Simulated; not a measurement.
# CdH2O2: energy and stress against strain

Aim: for CdH2O2, strain the cell along the Voigt pattern (0, 1, 0, 0, 0, 0).

Computed with an electronic-structure code (DFT LDA, scalar-relativistic, plane waves, PAW, unless a step's input says otherwise).

### 1 Starting point

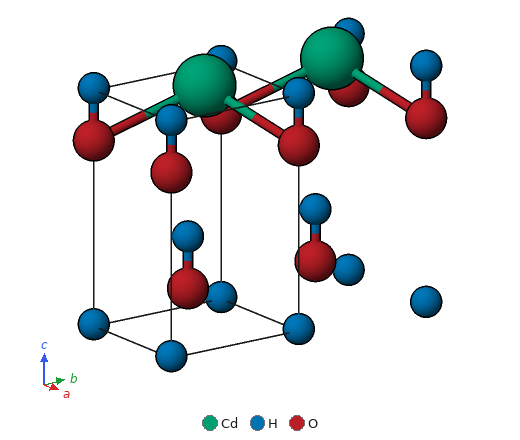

Start, viewed slightly off an axis; cadmium teal, hydrogen blue, oxygen red. 1×2×1 cells are drawn. Atoms on the faces are drawn again on the opposite ones.

Structure file:

```
Cd H O
1.0
     3.83982    0.00000    0.00000
    -1.91991    3.32538    0.00000
     0.00000    0.00000    4.44139
Cd H O
1 2 2
Cartesian
  0.0000 2.2169 4.3850
  0.0000 0.0000 0.0359
  1.9199 1.1085 1.9182
  0.0000 0.0000 3.4918
  1.9199 1.1085 0.9411
```

Source of the structure: the Materials Project (structure only).

### 2 Probe: one point at the start

Contents of input.yaml:

```yaml
crystal:
  lattice:
    - [3.8398216553, 0.0, 0.0]
    - [-1.9199108277, 3.3253830995, 0.0]
    - [0.0, 0.0, 4.441393]
  atoms:
    - { symbol: Cd, position: [0.33333333, 0.66666667, 0.9873] }
    - { symbol: H, position: [0.0, 0.0, 0.008077] }
    - { symbol: H, position: [0.66666667, 0.33333333, 0.431885] }
    - { symbol: O, position: [0.0, 0.0, 0.786194] }
    - { symbol: O, position: [0.66666667, 0.33333333, 0.211894] }
basis:
  ecutwfc: 420
kpoints:
  mp_grid: { grid: [6, 6, 4] }
hamiltonian:
  xc: lda
scf:
  occupations: { method: gaussian, width: 0.1 }
output:
  forces: true
  stress: true
  eigenvalues: true
```

The run is started by

```bash
> dft run input.yaml --threads 1 --pin off --max-ram 1228MiB --backend cpu --events-out ev --progress --plain --runs-dir out
```

Log:

```text
Warning: RAYON_NUM_THREADS=1 ignored (pool sized by the plan → 1); use --threads N
Engine: dft, x86_64-unknown-linux-gnu
Pseudopotentials: kind: paw
Pseudopotential: Cd, paw, valence charge 20, recommended cutoff 420 eV (normal), Cd.paw
Pseudopotential: H, paw, valence charge 1, recommended cutoff 420 eV (normal), H.paw
Pseudopotential: O, paw, valence charge 6, recommended cutoff 420 eV (normal), O.paw
Functional definition: SPW92
  exchange = slater_x
  correlation = pw_c
Crystal: 5 atoms, lattice volume = 56.712 Å³
Basis set: ecut = 420 eV, 1119 PW (Γ)
Bands: 22, of which v1, the nominal top of the filled ones, is band 17 counted from 1 (16 counted from 0)
Symmetry: 6 space group operations
Space group: P3m1 (ITA 156), of the structure as read, at distance tolerance 3.8e-5 Å
k-points: 24 of 144 (time reversal used)
Non-local potential: Cd, projectors of the file, l = 0: 3, l = 1: 2, l = 2: 2, l = 3: 1
Non-local potential: H, projectors of the file, l = 0: 2, l = 1: 1
Non-local potential: O, projectors of the file, l = 0: 2, l = 1: 2, l = 2: 1
PAW form: soft (Blöchl's): semilocal exchange-correlation on the pseudo side does not see the compensation charge
PAW frozen core: Cd, regenerated for the run's functional, and the local potential with it (the file was generated under x = pbe(κ = 0.804, μ = 0.2195149727645171), c = pbe(β = 0.06672455060314922))
PAW frozen core: O, regenerated for the run's functional, and the local potential with it (the file was generated under x = pbe(κ = 0.804, μ = 0.2195149727645171), c = pbe(β = 0.06672455060314922))
PAW one-centre angular grid: Cd, 590 points (default); XC on 64 Gauss nodes
PAW one-centre angular grid: H, 110 points (default); XC on 64 Gauss nodes
PAW one-centre angular grid: O, 110 points (default); XC on 64 Gauss nodes
Initial density: superposition of atomic densities (neutral atoms: chi_scale 0, normalization atom), corrected by the library's trained network
Initial wavefunctions: pseudopotential atomic-orbital guess
Functional: x = slater, c = lda
SCF iter   1: F=—  HF=-9258.724203 eV  |F-HF|=—  |Δ(HF+E_count)|=         —  Δρ=1.52e-2  dr2=1.09e-1  ethr=1.77e-3  ⟨swp⟩=5.5  Hψ=2285  notcnv=0
preconditioner: auto → Resta (q_TF=auto, 2.505 Å⁻¹)  ε∞=4.2  [insulator: Δε(μ)=0.854 eV  Ē_g=14.044 eV  σ=0.100 eV  W_gap=1.00  n_scr=20 (ndim 8)  ℏωp=25.1 eV  f_vac=0.174  D(μ)=0.00/eV (n_scr^D=0)  ε∞_Penn≈4.2]
SCF iter   2: F=—  HF=-9258.696193 eV  |F-HF|=—  |Δ(HF+E_count)|=   2.80e-2  Δρ=5.61e-3  dr2=1.00e-2  ethr=3.20e-4  ⟨swp⟩=2.8  Hψ=1079  notcnv=0  defer=21
SCF iter   3: F=—  HF=-9258.693326 eV  |F-HF|=—  |Δ(HF+E_count)|=   2.87e-3  Δρ=2.45e-3  dr2=2.93e-3  ethr=2.95e-5  ⟨swp⟩=2.8  Hψ=821  notcnv=0  defer=22
SCF iter   4: F=—  HF=-9258.692394 eV  |F-HF|=—  |Δ(HF+E_count)|=   9.32e-4  Δρ=5.08e-4  dr2=1.20e-4  ethr=8.61e-6  ⟨swp⟩=2.0  Hψ=621  notcnv=0  defer=23
SCF iter   5: F=—  HF=-9258.692398 eV  |F-HF|=—  |Δ(HF+E_count)|=   3.83e-6  Δρ=2.06e-4  dr2=1.44e-5  ethr=3.53e-7  ⟨swp⟩=2.2  Hψ=778  notcnv=0  defer=23
SCF iter   6: F=—  HF=-9258.692402 eV  |F-HF|=—  |Δ(HF+E_count)|=   4.41e-6  Δρ=8.13e-5  dr2=3.12e-6  ethr=4.23e-8  ⟨swp⟩=2.2  Hψ=694  notcnv=0  defer=23
SCF iter   7: F=—  HF=-9258.692402 eV  |F-HF|=—  |Δ(HF+E_count)|=   4.09e-7  Δρ=2.95e-5  dr2=3.56e-7  ethr=9.18e-9  ⟨swp⟩=2.0  Hψ=780  notcnv=0  defer=23
SCF iter   8: F=-9258.692402 eV  HF=-9258.692402 eV  |F-HF|=4.29e-9  |Δ(HF+E_count)|=   6.85e-8  Δρ=5.87e-6  dr2=2.26e-8  ethr=2.94e-10  ⟨swp⟩=9.0  Hψ=2191  notcnv=0
SCF 1 converged in 8 iterations: F = -9258.692402 eV  dr2 = 2.26e-8
SCF converged after 8 iterations
Free energy (F): -9258.692402 eV
Harris-Foulkes:  -9258.692402 eV  (|F-HF|=4.29e-9)
Internal energy: -9258.692402 eV  (E = F + TS)
E sigma→0 (E₀):  -9258.692402 eV
Fermi energy:    4.656537 eV
--- Per-component energies (eV) ---
  E_band       = -589.482915
  E_kinetic    = 876.560499
  E_local      = -4814.163290  (includes V_loc(G=0)·N_el)
  E_nonlocal   = 146.464435
  E_hartree    = 2123.783879
  E_xc         = -334.701653
  E_vxc        = -426.377281  (∫ρ·V_xc dr)
  E_paw        = -4244.587295  (= ΣΔE_a)
  E_vpaw       = -619.540533  (= ΣTr[D̂ρ^β])
  E_aug_tail   = 0.002620  (compensation charges beyond the density's cutoff)
  E_ewald      = -3013.012008
  E_core_change = 0.960412  (= ΣΔE_core)
  E_smearing   = -0.000000  (= −TS)
  E_closure    = 0.000000  (closes the sum)
  Σ components = -9258.692402   (vs F -9258.692402, Δ=0.00e0)
--- Forces (eV/Å), atoms counted from 1 ---
  atom   1  Cd     0.00000000     0.00000000    -0.04430611
  atom   2  H     -0.00000000    -0.00000000     0.18136432
  atom   3  H     -0.00000000    -0.00000000     0.14320426
  atom   4  O     -0.00000000    -0.00000000     0.40948445
  atom   5  O      0.00000000     0.00000000    -0.68970925
  max |Σ_I F_I| component: 3.77e-5 eV/Å
--- Stress (GPa, compression-positive) ---
       -9.040865      -0.000000       0.000000
       -0.000000      -9.040865       0.000000
        0.000000       0.000000      -3.829881
  P = ⅓ Tr σ = -7.3039 GPa (-73.039 kbar)
--- Band table (eV; the first three rows and the last of 24) ---
  k-point 0: bands = ["-95.8428", "-57.0602", "-56.9816", "-56.9816", "-13.8773", "-12.7946", "-2.7904", "-2.6256", "-2.6256", "-2.0029", "-2.0029", "-0.6212", "0.3972", "3.1705", "3.1705", "3.6039", "3.6039", "5.1684", "10.1048", "13.9578", "14.7034", "14.7034"]
  k-point 1: bands = ["-95.8428", "-57.0602", "-56.9816", "-56.9816", "-13.8085", "-12.8702", "-2.6627", "-2.6206", "-2.6206", "-2.0106", "-2.0106", "-0.6512", "-0.0029", "3.1045", "3.1045", "3.6915", "3.6915", "5.9229", "9.6997", "13.8010", "14.7161", "14.7161"]
  k-point 2: bands = ["-95.8428", "-57.0603", "-56.9816", "-56.9816", "-13.7263", "-12.9594", "-2.6157", "-2.6157", "-2.5030", "-2.0181", "-2.0181", "-0.7146", "-0.3570", "3.0528", "3.0528", "3.7629", "3.7629", "7.0223", "8.6893", "14.2590", "14.7475", "14.7475"]
  k-point 23: bands = ["-95.8427", "-57.0601", "-56.9829", "-56.9827", "-13.4547", "-13.0387", "-2.5569", "-2.3532", "-2.1520", "-2.0492", "-1.8672", "-0.6268", "-0.2331", "0.7676", "2.5353", "3.0937", "3.1679", "9.8406", "10.9508", "12.3196", "12.7949", "14.0189"]
```

Wall time 4.2 s (1 thread of an x86-64 CPU, shared host); peak memory 0.38 GiB.

No relaxation comes first: the listed cell is the starting point.

### 3 Zero of the scan

Contents of input.yaml:

```yaml
crystal:
  lattice:
    - [3.8398216553, 0.0, 0.0]
    - [-1.9199108277, 3.3253830995, 0.0]
    - [0.0, 0.0, 4.441393]
  atoms:
    - { symbol: Cd, position: [0.3333333333, 0.6666666667, 0.9873] }
    - { symbol: H, position: [0.0, 0.0, 0.008077] }
    - { symbol: H, position: [0.6666666667, 0.3333333333, 0.431885] }
    - { symbol: O, position: [0.0, 0.0, 0.786194] }
    - { symbol: O, position: [0.6666666667, 0.3333333333, 0.211894] }
basis:
  ecutwfc: 420
kpoints:
  mp_grid: { grid: [9, 9, 6] }
hamiltonian:
  xc: lda
scf:
  occupations: { method: gaussian, width: 0.05 }
output:
  forces: true
  stress: true
  eigenvalues: true
```

The run is started by

```bash
> dft run input.yaml --threads 1 --pin off --max-ram 1228MiB --backend cpu --events-out ev --progress --plain --runs-dir out
```

Log:

```text
Warning: RAYON_NUM_THREADS=1 ignored (pool sized by the plan → 1); use --threads N
Engine: dft, x86_64-unknown-linux-gnu
Pseudopotentials: kind: paw
Pseudopotential: Cd, paw, valence charge 20, recommended cutoff 420 eV (normal), Cd.paw
Pseudopotential: H, paw, valence charge 1, recommended cutoff 420 eV (normal), H.paw
Pseudopotential: O, paw, valence charge 6, recommended cutoff 420 eV (normal), O.paw
Functional definition: SPW92
  exchange = slater_x
  correlation = pw_c
Crystal: 5 atoms, lattice volume = 56.712 Å³
Basis set: ecut = 420 eV, 1119 PW (Γ)
Bands: 22, of which v1, the nominal top of the filled ones, is band 17 counted from 1 (16 counted from 0)
Symmetry: 6 space group operations
Space group: P3m1 (ITA 156), of the structure as read, at distance tolerance 3.8e-5 Å
k-points: 62 of 486 (time reversal used)
Non-local potential: Cd, projectors of the file, l = 0: 3, l = 1: 2, l = 2: 2, l = 3: 1
Non-local potential: H, projectors of the file, l = 0: 2, l = 1: 1
Non-local potential: O, projectors of the file, l = 0: 2, l = 1: 2, l = 2: 1
PAW form: soft (Blöchl's): semilocal exchange-correlation on the pseudo side does not see the compensation charge
PAW frozen core: Cd, regenerated for the run's functional, and the local potential with it (the file was generated under x = pbe(κ = 0.804, μ = 0.2195149727645171), c = pbe(β = 0.06672455060314922))
PAW frozen core: O, regenerated for the run's functional, and the local potential with it (the file was generated under x = pbe(κ = 0.804, μ = 0.2195149727645171), c = pbe(β = 0.06672455060314922))
PAW one-centre angular grid: Cd, 590 points (default); XC on 64 Gauss nodes
PAW one-centre angular grid: H, 110 points (default); XC on 64 Gauss nodes
PAW one-centre angular grid: O, 110 points (default); XC on 64 Gauss nodes
Initial density: superposition of atomic densities (neutral atoms: chi_scale 0, normalization atom), corrected by the library's trained network
Initial wavefunctions: pseudopotential atomic-orbital guess
Functional: x = slater, c = lda
SCF iter   1: F=—  HF=-9258.724732 eV  |F-HF|=—  |Δ(HF+E_count)|=         —  Δρ=1.52e-2  dr2=1.10e-1  ethr=1.77e-3  ⟨swp⟩=5.7  Hψ=5988  notcnv=0
preconditioner: auto → Resta (q_TF=auto, 2.505 Å⁻¹)  ε∞=4.2  [insulator: Δε(μ)=0.863 eV  Ē_g=14.044 eV  σ=0.050 eV  W_gap=1.00  n_scr=20 (ndim 8)  ℏωp=25.1 eV  f_vac=0.174  D(μ)=0.00/eV (n_scr^D=0)  ε∞_Penn≈4.2]
SCF iter   2: F=—  HF=-9258.696634 eV  |F-HF|=—  |Δ(HF+E_count)|=   2.81e-2  Δρ=5.63e-3  dr2=1.01e-2  ethr=3.22e-4  ⟨swp⟩=2.8  Hψ=2803  notcnv=0  defer=62
SCF iter   3: F=—  HF=-9258.693755 eV  |F-HF|=—  |Δ(HF+E_count)|=   2.88e-3  Δρ=2.46e-3  dr2=2.95e-3  ethr=2.96e-5  ⟨swp⟩=2.8  Hψ=2151  notcnv=0
automatic band count: iteration 3 solves 21 bands in place of 22: the levels show a gap, and the empty bands left out lie too high to hold charge; the band table lists the bands solved (type scf.n_extra_bands for more)
SCF iter   4: F=—  HF=-9258.692814 eV  |F-HF|=—  |Δ(HF+E_count)|=   9.41e-4  Δρ=5.12e-4  dr2=1.21e-4  ethr=8.68e-6  ⟨swp⟩=2.0  Hψ=1603  notcnv=0
SCF iter   5: F=—  HF=-9258.692816 eV  |F-HF|=—  |Δ(HF+E_count)|=   1.78e-6  Δρ=2.08e-4  dr2=1.46e-5  ethr=3.56e-7  ⟨swp⟩=2.0  Hψ=1986  notcnv=0
SCF iter   6: F=—  HF=-9258.692814 eV  |F-HF|=—  |Δ(HF+E_count)|=   1.43e-6  Δρ=9.24e-5  dr2=4.06e-6  ethr=4.30e-8  ⟨swp⟩=2.1  Hψ=1855  notcnv=0
SCF iter   7: F=—  HF=-9258.692814 eV  |F-HF|=—  |Δ(HF+E_count)|=   6.26e-7  Δρ=2.82e-5  dr2=2.99e-7  ethr=1.19e-8  ⟨swp⟩=2.0  Hψ=1900  notcnv=0
SCF iter   8: F=-9258.692814 eV  HF=-9258.692814 eV  |F-HF|=5.32e-9  |Δ(HF+E_count)|=   1.09e-7  Δρ=4.81e-6  dr2=1.74e-8  ethr=2.94e-10  ⟨swp⟩=5.9  Hψ=5279  notcnv=0
SCF 1 converged in 8 iterations: F = -9258.692814 eV  dr2 = 1.74e-8
SCF converged after 8 iterations
Free energy (F): -9258.692814 eV
Harris-Foulkes:  -9258.692814 eV  (|F-HF|=5.32e-9)
Internal energy: -9258.692814 eV  (E = F + TS)
E sigma→0 (E₀):  -9258.692814 eV
Fermi energy:    4.648691 eV
--- Per-component energies (eV) ---
  E_band       = -589.489215
  E_kinetic    = 876.558225
  E_local      = -4814.156131  (includes V_loc(G=0)·N_el)
  E_nonlocal   = 146.463419
  E_hartree    = 2123.778382
  E_xc         = -334.702166
  E_vxc        = -426.377914  (∫ρ·V_xc dr)
  E_paw        = -4244.585566  (= ΣΔE_a)
  E_vpaw       = -619.538428  (= ΣTr[D̂ρ^β])
  E_aug_tail   = 0.002620  (compensation charges beyond the density's cutoff)
  E_ewald      = -3013.012008
  E_core_change = 0.960412  (= ΣΔE_core)
  E_smearing   = -0.000000  (= −TS)
  E_closure    = 0.000000  (closes the sum)
  Σ components = -9258.692814   (vs F -9258.692814, Δ=0.00e0)
--- Forces (eV/Å), atoms counted from 1 ---
  atom   1  Cd     0.00000000    -0.00000000    -0.04439445
  atom   2  H     -0.00000000    -0.00000000     0.18123289
  atom   3  H     -0.00000000    -0.00000000     0.14390543
  atom   4  O     -0.00000000    -0.00000000     0.40938396
  atom   5  O      0.00000000     0.00000000    -0.69006423
  max |Σ_I F_I| component: 6.36e-5 eV/Å
--- Stress (GPa, compression-positive) ---
       -9.039594      -0.000000       0.000000
       -0.000000      -9.039594       0.000000
        0.000000       0.000000      -3.832982
  P = ⅓ Tr σ = -7.3041 GPa (-73.041 kbar)
--- Band table (eV; the first three rows and the last of 62) ---
  k-point 0: bands = ["-95.8425", "-57.0599", "-56.9814", "-56.9814", "-13.8780", "-12.7953", "-2.7904", "-2.6255", "-2.6255", "-2.0027", "-2.0027", "-0.6214", "0.3966", "3.1698", "3.1698", "3.6033", "3.6033", "5.1683", "10.1047", "13.9576", "14.7033"]
  k-point 1: bands = ["-95.8425", "-57.0599", "-56.9814", "-56.9814", "-13.8449", "-12.8318", "-2.7296", "-2.6230", "-2.6230", "-2.0066", "-2.0066", "-0.6351", "0.1911", "3.1339", "3.1339", "3.6499", "3.6499", "5.5306", "9.9561", "13.8076", "14.7076"]
  k-point 2: bands = ["-95.8425", "-57.0599", "-56.9814", "-56.9814", "-13.7702", "-12.9132", "-2.6180", "-2.6180", "-2.5879", "-2.0141", "-2.0141", "-0.6741", "-0.1877", "3.0770", "3.0770", "3.7284", "3.7284", "6.3808", "9.3111", "13.9461", "14.7291"]
  k-point 61: bands = ["-95.8425", "-57.0598", "-56.9827", "-56.9825", "-13.4555", "-13.0393", "-2.5569", "-2.3532", "-2.1518", "-2.0490", "-1.8671", "-0.6271", "-0.2335", "0.7672", "2.5347", "3.0931", "3.1672", "9.8403", "10.9506", "12.3192", "12.7946"]
```

Wall time 6.8 s (1 thread of an x86-64 CPU, shared host); peak memory 0.39 GiB.

Reference values: F = -9258.6928 eV; pressure -7.30 GPa; largest force 0.690 eV/Å; gap on the mesh 1.04 eV.

### 4 Next: energy and stress against strain

The cell is strained by ε times the Voigt pattern (0, 1, 0, 0, 0, 0) (xx, yy, zz, yz, xz, xy; engineering shear), with fractional coordinates fixed (clamped ions). The stress on the pattern is the sum of the stress components weighted by it, tension positive.

### 5 Point ε = -0.1000

input.yaml, as its differences from that of step 3:

```diff
@@ -3,3 +3,3 @@
     - [3.8398216553, 0.0, 0.0]
-    - [-1.9199108277, 3.3253830995, 0.0]
+    - [-1.9199108277, 2.9928447895, 0.0]
     - [0.0, 0.0, 4.441393]
```

The run is started by

```bash
> dft run input.yaml --threads 1 --pin off --max-ram 1228MiB --backend cpu --events-out ev --progress --plain --runs-dir out
```

Log:

```text
Warning: RAYON_NUM_THREADS=1 ignored (pool sized by the plan → 1); use --threads N
Engine: dft, x86_64-unknown-linux-gnu
Pseudopotentials: kind: paw
Pseudopotential: Cd, paw, valence charge 20, recommended cutoff 420 eV (normal), Cd.paw
Pseudopotential: H, paw, valence charge 1, recommended cutoff 420 eV (normal), H.paw
Pseudopotential: O, paw, valence charge 6, recommended cutoff 420 eV (normal), O.paw
Functional definition: SPW92
  exchange = slater_x
  correlation = pw_c
Crystal: 5 atoms, lattice volume = 51.040 Å³
Basis set: ecut = 420 eV, 991 PW (Γ)
Bands: 22, of which v1, the nominal top of the filled ones, is band 17 counted from 1 (16 counted from 0)
Symmetry: 2 space group operations
Space group: Cm (ITA 8), of the structure as read, at distance tolerance 3.7e-5 Å
k-points: 140 of 486 (time reversal used)
Non-local potential: Cd, projectors of the file, l = 0: 3, l = 1: 2, l = 2: 2, l = 3: 1
Non-local potential: H, projectors of the file, l = 0: 2, l = 1: 1
Non-local potential: O, projectors of the file, l = 0: 2, l = 1: 2, l = 2: 1
PAW form: soft (Blöchl's): semilocal exchange-correlation on the pseudo side does not see the compensation charge
PAW frozen core: Cd, regenerated for the run's functional, and the local potential with it (the file was generated under x = pbe(κ = 0.804, μ = 0.2195149727645171), c = pbe(β = 0.06672455060314922))
PAW frozen core: O, regenerated for the run's functional, and the local potential with it (the file was generated under x = pbe(κ = 0.804, μ = 0.2195149727645171), c = pbe(β = 0.06672455060314922))
PAW one-centre angular grid: Cd, 590 points (default); XC on 64 Gauss nodes
PAW one-centre angular grid: H, 110 points (default); XC on 64 Gauss nodes
PAW one-centre angular grid: O, 110 points (default); XC on 64 Gauss nodes
Initial density: superposition of atomic densities (neutral atoms: chi_scale 0, normalization atom), corrected by the library's trained network
Initial wavefunctions: pseudopotential atomic-orbital guess
Functional: x = slater, c = lda
SCF iter   1: F=—  HF=-9258.804378 eV  |F-HF|=—  |Δ(HF+E_count)|=         —  Δρ=1.56e-2  dr2=9.93e-2  ethr=1.77e-3  ⟨swp⟩=6.1  Hψ=13570  notcnv=0
preconditioner: auto → Resta (q_TF=auto, 2.550 Å⁻¹)  ε∞=4.2  [insulator: Δε(μ)=1.195 eV  Ē_g=14.719 eV  σ=0.050 eV  W_gap=1.00  n_scr=20 (ndim 8)  ℏωp=26.5 eV  f_vac=0.157  D(μ)=0.00/eV (n_scr^D=0)  ε∞_Penn≈4.2]
SCF iter   2: F=—  HF=-9258.777200 eV  |F-HF|=—  |Δ(HF+E_count)|=   2.72e-2  Δρ=5.83e-3  dr2=1.04e-2  ethr=2.92e-4  ⟨swp⟩=2.9  Hψ=6444  notcnv=0  defer=140
SCF iter   3: F=—  HF=-9258.774016 eV  |F-HF|=—  |Δ(HF+E_count)|=   3.18e-3  Δρ=2.34e-3  dr2=2.58e-3  ethr=3.06e-5  ⟨swp⟩=2.7  Hψ=4781  notcnv=0
automatic band count: iteration 3 solves 21 bands in place of 22: the levels show a gap, and the empty bands left out lie too high to hold charge; the band table lists the bands solved (type scf.n_extra_bands for more)
SCF iter   4: F=—  HF=-9258.773199 eV  |F-HF|=—  |Δ(HF+E_count)|=   8.17e-4  Δρ=5.76e-4  dr2=1.27e-4  ethr=7.58e-6  ⟨swp⟩=2.0  Hψ=3839  notcnv=0
SCF iter   5: F=—  HF=-9258.773202 eV  |F-HF|=—  |Δ(HF+E_count)|=   3.82e-6  Δρ=2.54e-4  dr2=2.23e-5  ethr=3.74e-7  ⟨swp⟩=2.0  Hψ=4625  notcnv=0
SCF iter   6: F=—  HF=-9258.773209 eV  |F-HF|=—  |Δ(HF+E_count)|=   6.88e-6  Δρ=1.65e-4  dr2=1.06e-5  ethr=6.57e-8  ⟨swp⟩=2.0  Hψ=4689  notcnv=0
SCF iter   7: F=—  HF=-9258.773209 eV  |F-HF|=—  |Δ(HF+E_count)|=   8.00e-7  Δρ=2.60e-5  dr2=1.90e-7  ethr=3.12e-8  ⟨swp⟩=2.0  Hψ=4023  notcnv=0
SCF iter   8: F=-9258.773209 eV  HF=-9258.773209 eV  |F-HF|=6.58e-10  |Δ(HF+E_count)|=   1.59e-7  Δρ=3.89e-6  dr2=1.03e-8  ethr=2.94e-10  ⟨swp⟩=5.8  Hψ=12255  notcnv=0
SCF 1 converged in 8 iterations: F = -9258.773209 eV  dr2 = 1.03e-8
SCF converged after 8 iterations
Free energy (F): -9258.773209 eV
Harris-Foulkes:  -9258.773209 eV  (|F-HF|=6.58e-10)
Internal energy: -9258.773209 eV  (E = F + TS)
E sigma→0 (E₀):  -9258.773209 eV
Fermi energy:    6.226599 eV
--- Per-component energies (eV) ---
  E_band       = -549.911190
  E_kinetic    = 881.552131
  E_local      = -4730.622089  (includes V_loc(G=0)·N_el)
  E_nonlocal   = 146.944860
  E_hartree    = 2100.577818
  E_xc         = -336.655827
  E_vxc        = -428.946265  (∫ρ·V_xc dr)
  E_paw        = -4245.092358  (= ΣΔE_a)
  E_vpaw       = -620.000320  (= ΣTr[D̂ρ^β])
  E_aug_tail   = 0.002584  (compensation charges beyond the density's cutoff)
  E_ewald      = -3076.440739
  E_core_change = 0.960412  (= ΣΔE_core)
  E_smearing   = -0.000000  (= −TS)
  E_closure    = -0.000000  (closes the sum)
  Σ components = -9258.773209   (vs F -9258.773209, Δ=0.00e0)
--- Forces (eV/Å), atoms counted from 1 ---
  atom   1  Cd    -0.00000000     0.73205133    -0.04406296
  atom   2  H      0.00000000    -0.77242891     0.20524002
  atom   3  H      0.00000000    -0.00127102     0.15711227
  atom   4  O      0.00000000    -0.00693237    -0.19080703
  atom   5  O     -0.00000000     0.04857817    -0.12739243
  max |Σ_I F_I| component: 8.99e-5 eV/Å
--- Stress (GPa, compression-positive) ---
       -0.926909      -0.000000       0.000000
       -0.000000       6.755695      -0.548865
        0.000000      -0.548865      -0.557553
  P = ⅓ Tr σ = 1.7571 GPa (17.571 kbar)
--- Band table (eV; the first three rows and the last of 140) ---
  k-point 0: bands = ["-94.4188", "-55.6530", "-55.5692", "-55.5689", "-13.2223", "-11.8218", "-2.0195", "-1.6506", "-1.5866", "-0.6817", "-0.6296", "0.6236", "1.4749", "4.1745", "4.2525", "4.9442", "5.0857", "6.8992", "11.2609", "15.6880", "16.2439"]
  k-point 1: bands = ["-94.4188", "-55.6530", "-55.5692", "-55.5689", "-13.1854", "-11.8679", "-1.9307", "-1.6469", "-1.5825", "-0.6847", "-0.6339", "0.5738", "1.2791", "4.1409", "4.2199", "4.9860", "5.1343", "7.2837", "11.2187", "15.3202", "16.2463"]
  k-point 2: bands = ["-94.4188", "-55.6531", "-55.5692", "-55.5689", "-13.1027", "-11.9687", "-1.7252", "-1.6395", "-1.5657", "-0.6896", "-0.6423", "0.3732", "0.9928", "4.0811", "4.1620", "5.0616", "5.2203", "8.2021", "10.7954", "15.0267", "16.2640"]
  k-point 139: bands = ["-94.4186", "-55.6535", "-55.5713", "-55.5704", "-12.7674", "-12.1008", "-1.6265", "-1.5302", "-1.1569", "-0.6487", "-0.5911", "0.5135", "1.0260", "2.1335", "3.5974", "4.1003", "4.9494", "11.2314", "11.8350", "14.1720", "15.1193"]
```

Run time: 18 s. Hardware: 1 thread of an x86-64 CPU, shared host; peak memory 0.49 GiB.

[end of part 1 of 2]
